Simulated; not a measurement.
Run report: BN, single-point calculation

BN (16 atoms in the cell), computed with DFT r2SCAN, scalar-relativistic, plane waves, PAW, no spin polarisation.

The structure derives from a Materials Project entry. It belongs to a series of runs on one base structure; here: all N atoms moved 0.2 A in one direction. Figures and captions count atoms from 1; the log counts them from 0 in places.

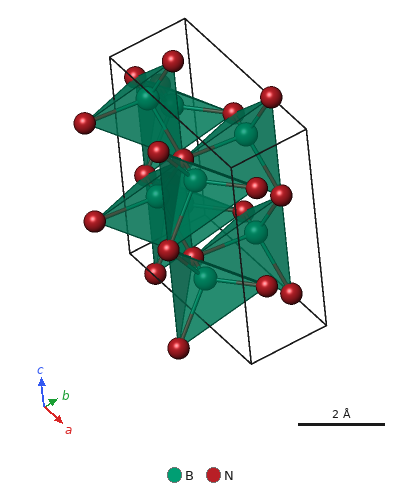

**Figure 1.** The input geometry (polyhedral view of the cell of the calculation, seen slightly off an axis; polyhedra are completed across the faces of the cell). An atom can appear more than once, as a periodic image.

Input
```yaml
crystal:
  lattice:
    - [1.2719832617, -2.2031396356, 4.2077449346]
    - [1.2719832617, -2.2031396356, -4.2077449346]
    - [2.5439665234, 4.4062792713, 0.0]
  atoms:
    - { symbol: B, position: [0.1788254843, 0.1777820424, 0.3559943478] }
    - { symbol: B, position: [0.6788254843, 0.6777820424, 0.3559943478] }
    - { symbol: B, position: [0.1788254843, 0.1777820424, 0.8559943478] }
    - { symbol: B, position: [0.6788254843, 0.6777820424, 0.8559943478] }
    - { symbol: B, position: [0.595492151, 0.0944487091, 0.1893276812] }
    - { symbol: B, position: [0.095492151, 0.5944487091, 0.1893276812] }
    - { symbol: B, position: [0.595492151, 0.0944487091, 0.6893276812] }
    - { symbol: B, position: [0.095492151, 0.5944487091, 0.6893276812] }
    - { symbol: "N", position: [0.967007849, 0.3430512909, 0.3106723188] }
    - { symbol: "N", position: [0.467007849, 0.8430512909, 0.3106723188] }
    - { symbol: "N", position: [0.967007849, 0.3430512909, 0.8106723188] }
    - { symbol: "N", position: [0.467007849, 0.8430512909, 0.8106723188] }
    - { symbol: "N", position: [0.3836745157, 0.2597179576, 0.1440056522] }
    - { symbol: "N", position: [0.8836745157, 0.7597179576, 0.1440056522] }
    - { symbol: "N", position: [0.3836745157, 0.2597179576, 0.6440056522] }
    - { symbol: "N", position: [0.8836745157, 0.7597179576, 0.6440056522] }
basis:
  ecutwfc: 500
kpoints:
  mp_grid: { grid: [6, 6, 6] }
hamiltonian:
  xc: r2scan
scf:
  occupations: { method: gaussian, width: 0.05 }
output:
  forces: true
  stress: true
  eigenvalues: true
```

Machine: 2 threads of Intel Xeon @ 2.50GHz (Skylake/Cascade Lake), 189 GiB of memory available, shared host.

Launched with:
```bash
dft run input.yaml --threads 2 --pin off --max-ram 5120MiB --backend cpu --events-out ev --progress --plain --runs-dir out
```

Output
```
Engine: dft, x86_64-unknown-linux-gnu
Pseudopotentials: kind: paw
Pseudopotential: B, paw, valence charge 3, recommended cutoff 500 eV (meta_gga), B.paw
Pseudopotential: N, paw, valence charge 5, recommended cutoff 500 eV (meta_gga), N.paw
Functional definition: r2SCAN
  parameter k0 = 0.174
  parameter k1 = 0.065
  parameter a1 = 4.9479
  exchange = r2scan_x(k0 = k0, k1 = k1, a1 = a1)
  correlation = r2scan_c
Crystal: 16 atoms, lattice volume = 94.333 Å³
Basis set: ecut = 500 eV, 2391 PW (Γ), exchange–correlation on 144×144×160 points (64 copies of the dense FFT grid, shifted against one another)
Bands: 48, of which v1, the nominal top of the filled ones, is band 32 counted from 1 (31 counted from 0)
Symmetry: 4 space group operations
Space group: P1 (ITA 1), of the structure as read, at distance tolerance 4.6e-5 Å
k-points: 112 of 216 (time reversal used)
Non-local potential: B, projectors of the file, l = 0: 2, l = 1: 2, l = 2: 1
Non-local potential: N, projectors of the file, l = 0: 2, l = 1: 2, l = 2: 1
PAW form: soft (Blöchl's): semilocal exchange-correlation on the pseudo side does not see the compensation charge
PAW frozen core: B, regenerated for the run's functional (the file was generated under x = pbe(κ = 0.804, μ = 0.2195149727645171), c = pbe(β = 0.06672455060314922))
PAW frozen core: N, regenerated for the run's functional (the file was generated under x = pbe(κ = 0.804, μ = 0.2195149727645171), c = pbe(β = 0.06672455060314922))
PAW one-centre angular grid: B, 302 points (default); XC on 160 Gauss nodes
PAW one-centre angular grid: N, 302 points (default); XC on 160 Gauss nodes
Initial density: superposition of atomic densities (neutral atoms: chi_scale 0, normalization atom), corrected by the library's trained network
Initial wavefunctions: pseudopotential atomic-orbital guess
Functional: x = r2scan, c = r2scan; τ floored in thin density (d = 2e-4 eV/Å³)
SCF iter   1: F=—  HF=-4346.946195 eV  |F-HF|=—  |Δ(HF+E_count)|=         —  Δρ=1.14e-2  dr2=8.63e-2  dr2_τ=2.75e0  ethr=1.77e-3  ⟨swp⟩=6.2  Hψ=25031  notcnv=0  defer=283
preconditioner: auto → Resta (q_TF=auto, 2.557 Å⁻¹)  ε∞=3.8  [insulator: Δε(μ)=4.627 eV  Ē_g=18.309 eV  σ=0.050 eV  W_gap=1.00  n_scr=18 (ndim 8)  ℏωp=30.6 eV  f_vac=0.000  D(μ)=0.00/eV (n_scr^D=0)  ε∞_Penn≈3.8]
SCF iter   2: F=—  HF=-4347.663092 eV  |F-HF|=—  |Δ(HF+E_count)|=   7.17e-1  Δρ=7.96e-3  dr2=3.47e-2  dr2_τ=9.82e-4  ethr=1.35e-4  ⟨swp⟩=3.0  Hψ=11333  notcnv=0  defer=1011
SCF iter   3: F=—  HF=-4347.663658 eV  |F-HF|=—  |Δ(HF+E_count)|=   5.67e-4  Δρ=2.45e-3  dr2=4.57e-3  dr2_τ=4.05e-4  ethr=5.42e-5  ⟨swp⟩=2.0  Hψ=8397  notcnv=0  defer=227
automatic band count: iteration 3 solves 41 bands in place of 48: the levels show a gap, and the empty bands left out lie too high to hold charge; the band table lists the bands solved (type scf.n_extra_bands for more)
SCF iter   4: F=—  HF=-4347.663045 eV  |F-HF|=—  |Δ(HF+E_count)|=   6.14e-4  Δρ=4.31e-4  dr2=1.29e-4  dr2_τ=4.06e-5  ethr=7.13e-6  ⟨swp⟩=2.0  Hψ=7620  notcnv=0  defer=227
SCF iter   5: F=—  HF=-4347.663060 eV  |F-HF|=—  |Δ(HF+E_count)|=   1.55e-5  Δρ=1.63e-4  dr2=1.86e-5  dr2_τ=6.68e-7  ethr=2.02e-7  ⟨swp⟩=2.8  Hψ=8292  notcnv=0  defer=227
SCF iter   6: F=—  HF=-4347.663058 eV  |F-HF|=—  |Δ(HF+E_count)|=   1.85e-6  Δρ=3.24e-5  dr2=6.19e-7  dr2_τ=1.22e-7  ethr=2.90e-8  ⟨swp⟩=2.0  Hψ=7623  notcnv=0  defer=227
SCF iter   7: F=-4347.663059 eV  HF=-4347.663059 eV  |F-HF|=4.14e-9  |Δ(HF+E_count)|=   1.71e-7  Δρ=6.98e-6  dr2=3.22e-8  dr2_τ=2.46e-9  ethr=1.56e-10  ⟨swp⟩=11.6  Hψ=20553  notcnv=0
SCF 1 converged in 7 iterations: F = -4347.663059 eV  dr2 = 3.22e-8
  greatest PAW one-centre occupation: 0.803 electrons in one spin orbital (limit 2), on the N atom at site 15 (counted from 0), in its partial waves of l = 0
```

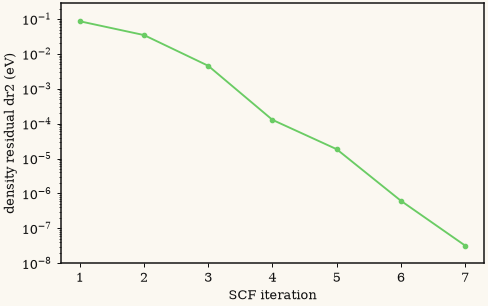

**Figure 2.** Convergence of the self-consistent field: density residual dr2 against the SCF iteration. The residual falls at every step.

```
SCF converged after 7 iterations
Free energy (F): -4347.663059 eV
Harris-Foulkes:  -4347.663059 eV  (|F-HF|=4.14e-9)
Internal energy: -4347.663059 eV  (E = F + TS)
E sigma→0 (E₀):  -4347.663059 eV
Fermi energy:    14.465986 eV
--- Per-component energies (eV) ---
  E_band       = 174.491445
  E_kinetic    = 1495.163982
  E_local      = -1432.685880  (includes V_loc(G=0)·N_el)
  E_nonlocal   = 451.882542
  E_hartree    = 407.344481
  E_xc         = -739.443007
  E_vxc        = -1023.736214  (∫ρ·V_xc dr)
  E_paw        = -1677.423899  (= ΣΔE_a)
  E_vpaw       = -187.074441  (= ΣTr[D̂ρ^β])
  E_aug_tail   = 0.000163  (compensation charges beyond the density's cutoff)
  E_vtau       = 56.256245  (kinetic-family band-sum trace: ∫τ·v_τ [+ j·A + Jᵃ·Aᵃ] dr)
  E_ewald      = -2852.117389
  E_core_change = -0.384053  (= ΣΔE_core)
  E_smearing   = -0.000000  (= −TS)
  E_closure    = 0.000000  (closes the sum)
  Σ components = -4347.663059   (vs F -4347.663059, Δ=0.00e0)
--- Forces (eV/Å), atoms counted from 1 ---
  atom   1  B     -5.70735887    -3.25736670    -1.57397785
  atom   2  B     -5.70735887    -3.25736670    -1.57397785
  atom   3  B     -5.70735887    -3.25736670    -1.57397785
  atom   4  B     -5.70735887    -3.25736670    -1.57397785
  atom   5  B     -3.17962286    -1.69328590    -1.06410801
  atom   6  B     -3.17962286    -1.69328590    -1.06410801
  atom   7  B     -3.17962286    -1.69328590    -1.06410801
  atom   8  B     -3.17962286    -1.69328590    -1.06410801
  atom   9  N      3.10227575     1.64515544     1.05893842
  atom  10  N      3.10227575     1.64515544     1.05893842
  atom  11  N      3.10227575     1.64515544     1.05893842
  atom  12  N      3.10227575     1.64515544     1.05893842
  atom  13  N      5.78470130     3.30550080     1.57917022
  atom  14  N      5.78470130     3.30550080     1.57917022
  atom  15  N      5.78470130     3.30550080     1.57917022
  atom  16  N      5.78470130     3.30550080     1.57917022
  max |Σ_I F_I| component: 9.11e-5 eV/Å
--- Stress (GPa, compression-positive) ---
       21.292151       7.515186       5.967112
        7.515168      12.123206       3.331817
        5.967090       3.331841       5.013383
  P = ⅓ Tr σ = 12.8096 GPa (128.096 kbar)
--- Band table (eV; the first three rows and the last of 112) ---
  k-point 0: bands = ["-10.3252", "-6.1890", "-6.1559", "-5.5255", "-5.5246", "-5.4311", "-5.4277", "-4.9209", "-0.0936", "0.4886", "0.5013", "0.9645", "0.9758", "1.2397", "2.8789", "4.2295", "5.6248", "6.1374", "6.1437", "6.7219", "6.7578", "6.7855", "8.0876", "8.1170", "8.3581", "8.3863", "8.6324", "8.6455", "8.9311", "10.7310", "11.7534", "12.1613", "17.5331", "17.5387", "17.9586", "17.9915", "18.5160", "19.6289", "19.6948", "19.7898", "20.1570"]
  k-point 1: bands = ["-10.1698", "-6.8821", "-6.0391", "-5.5625", "-5.5616", "-5.4705", "-5.4676", "-4.6682", "0.0616", "0.7367", "0.7491", "1.2424", "1.2541", "1.4559", "3.1119", "4.0601", "5.7169", "5.7210", "5.7573", "6.5990", "6.6178", "7.4044", "7.5561", "7.8789", "7.8945", "7.9099", "8.6607", "8.6759", "9.0676", "10.3641", "11.4670", "11.5629", "18.1595", "18.1607", "18.4765", "18.5042", "18.6007", "19.8829", "20.0218", "20.1513", "20.2947"]
  k-point 2: bands = ["-9.7092", "-7.9792", "-5.7064", "-5.6333", "-5.6327", "-5.5452", "-5.5435", "-4.7659", "0.5199", "1.3367", "1.3469", "1.9707", "1.9828", "2.0938", "2.6755", "4.7733", "4.7802", "5.3537", "5.7850", "5.7924", "6.1036", "6.1373", "7.3473", "7.6199", "7.6222", "8.5178", "8.5259", "8.5947", "9.0564", "9.4641", "10.6216", "10.8070", "18.8522", "19.1955", "19.1993", "19.6720", "19.7728", "19.7763", "20.5825", "20.7007", "21.1952"]
  k-point 111: bands = ["-7.6174", "-7.6174", "-7.5137", "-7.5137", "-6.6205", "-6.6205", "-4.4479", "-4.4479", "2.0464", "2.0464", "3.3031", "3.3031", "3.6162", "3.6162", "3.7201", "3.7201", "5.0521", "5.0521", "5.2879", "5.2879", "6.3928", "6.3928", "6.6386", "6.6386", "7.1896", "7.1896", "7.6769", "7.6769", "8.0713", "8.0713", "9.2416", "9.2416", "17.6474", "17.6474", "19.2427", "19.2427", "19.9587", "19.9587", "21.8725", "21.8725", "21.9374"]
```

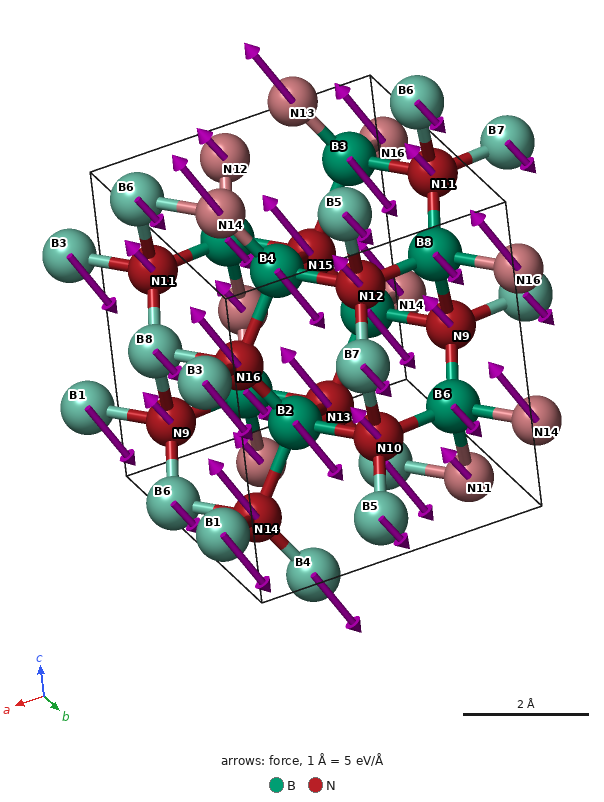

**Figure 3.** Forces on the atoms as pink arrows (ball-and-stick view of the cell of the calculation, seen at an oblique angle; neighbours outside the cell are drawn fainter; atoms are numbered from 1 in the order of the input). The largest act on N13, N14, N15, N16 (6.85 eV/Å); B1, B2, B3, B4 (6.76 eV/Å); B5, B6, B7, B8 (3.76 eV/Å); N9, N10, N11, N12 (3.67 eV/Å). The geometry is not a stationary point of this energy.

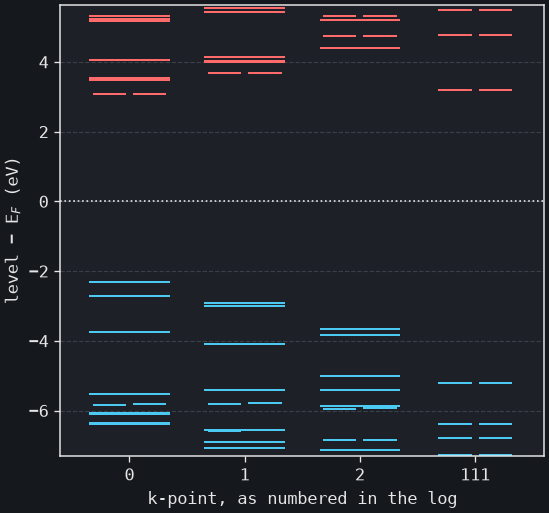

**Figure 4.** Kohn–Sham levels near the Fermi level (dotted) at the few k-points that the log prints; levels within 0.02 eV of each other stand side by side. Among these points the highest filled and lowest empty levels are 5.37 eV apart; the gap on the full mesh, 4.61 eV, has an edge at a point that isn't printed.

Key numbers

- outcome: converged
- space group (tolerance 0.01 Å): Cm (8)
- electrons treated: 64
- free energy: −4347.6631 eV
- Fermi energy: 14.466 eV
- gap on the k-point mesh: 4.61 eV
- pressure: 12.81 GPa
- largest force (length of the vector): 6.847 eV/Å
- wall time: 82 s (CPU time 2.7 min)
- peak memory: 0.84 GiB
